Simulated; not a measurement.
# CaGeO₃: crystal structure

CaGeO₃ (space group Pnma, No. 62), with a = 5.304 Å, b = 7.454 Å and c = 5.259 Å. Cell and atoms were relaxed with PBEsol.

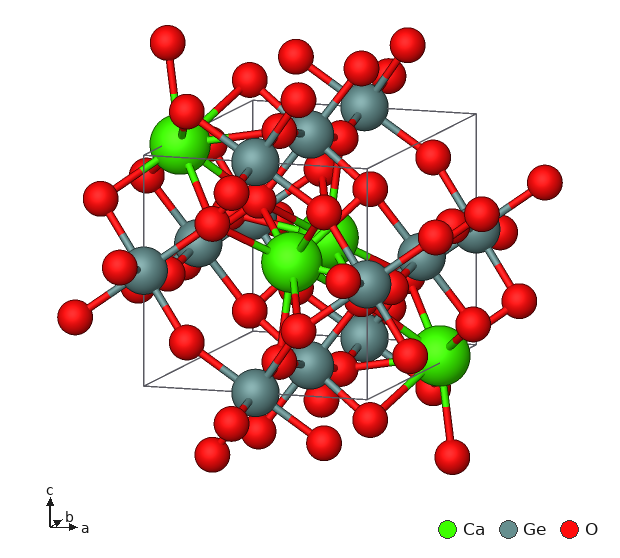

Thin lines mark the conventional cell. Atoms beyond the cell are drawn where they complete the neighbours of those inside.

## Read from the plot

1. How many O atoms surround each Ca, and how far away?
2. By how many O atoms is Ge surrounded, and in which shape?

## Answers

1. Eight O, 2.31–2.60 Å away.
2. Six O, at the corners of an octahedron, 1.91 Å away.

Run time: 19 s on 4 threads of AMD EPYC 9R45 (Zen 5), shared host (cell relaxation, PBEsol, CaGeO3, 20 atoms, k-mesh 5×4×5, cutoff 420 eV).
